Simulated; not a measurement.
# V_Cl in CdCl₂: formation energy and charge states

A Cl vacancy (V_Cl) in CdCl₂ (R3̄m), in a supercell of 72 atoms. The energies are PBEsol results of an electronic-structure code. Formation energies are given with chemical potentials of the pure elements. For Cl this is the Cl-rich limit, where the defect costs the most; under Cd-rich conditions every energy is 1.72 eV lower. Each straight piece belongs to one charge state, whose charge is the slope; dots mark the transition levels.

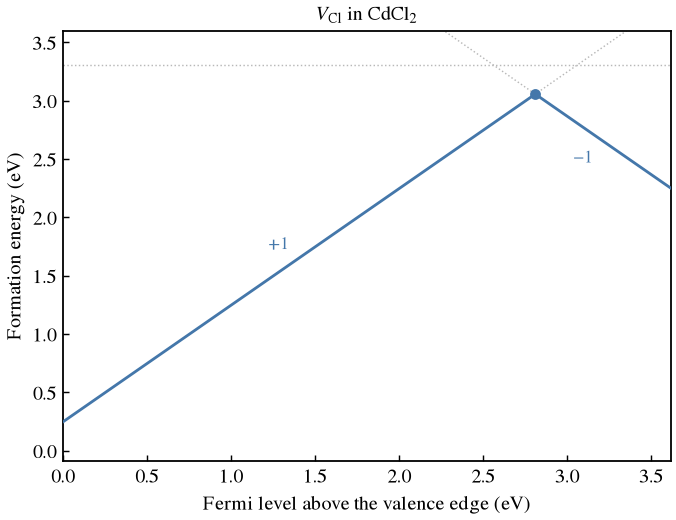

## Read from the plot

1. Which charge state is the lowest with the Fermi level 2.2 eV above the valence edge, and what does the defect cost there?
2. Where is the level ε(+1/−1)?
3. Does it act as a donor or an acceptor when the Fermi level is in the middle of the gap?

## Answers

1. +1, at 2.45 eV.
2. 2.81 eV above the valence edge, which is 0.80 eV below the conduction edge.
3. As a donor: it is positively charged.

Charge states from +1 to −1 were run. The corrections for finite cell size reach 0.34 eV. PBEsol gives a gap of 3.61 eV, probably less than the measured one, and it can misplace deep levels by an eV or more.

Values given without a source come from calculations.

Wall times in the study that this comes from, which may hold more runs than are used here, on shared hosts:

| run | level | formula | atoms | charge | k-mesh | cutoff | hardware | wall time |
| --- | --- | --- | --- | --- | --- | --- | --- | --- |
| cell relaxation | PBEsol | CdCl2 | 3 | 0 | 8×8×8 | 420 eV | 32 threads of Arm Neoverse V2 | 2.4 s |
| DFPT phonons | PBEsol | CdCl2 | 3 | 0 | 7×7×7 | 420 eV | 32 threads of Arm Neoverse V2 | 12 s |
| relaxation of atoms | PBEsol | Cd24Cl47 | 71 | -1 | 1×1×1 | 420 eV | 1 × NVIDIA GB200 with 32 threads of Arm Neoverse V2 | 11 s |
| relaxation of atoms | PBEsol, spin-polarised | Cd24Cl47 | 71 | 0 | 1×1×1 | 420 eV | 1 × NVIDIA GB200 with 32 threads of Arm Neoverse V2 | 5.4 s |
| relaxation of atoms | PBEsol | Cd24Cl47 | 71 | +1 | 1×1×1 | 420 eV | 1 × NVIDIA GB200 with 32 threads of Arm Neoverse V2 | 4.7 s |
| relaxation of atoms and bands | PBEsol | CdCl2 | 9 | 0 | 1×4×2 | 420 eV | 32 threads of Arm Neoverse V2 | 12 s |
| place-levels (post-processing) | PBEsol | Cd24Cl47 | 71 | 0 | – | – | 32 threads of Arm Neoverse V2 | 0.09 s |

Each time is that of one step. Some steps read the files of earlier runs, which need not all be listed here.
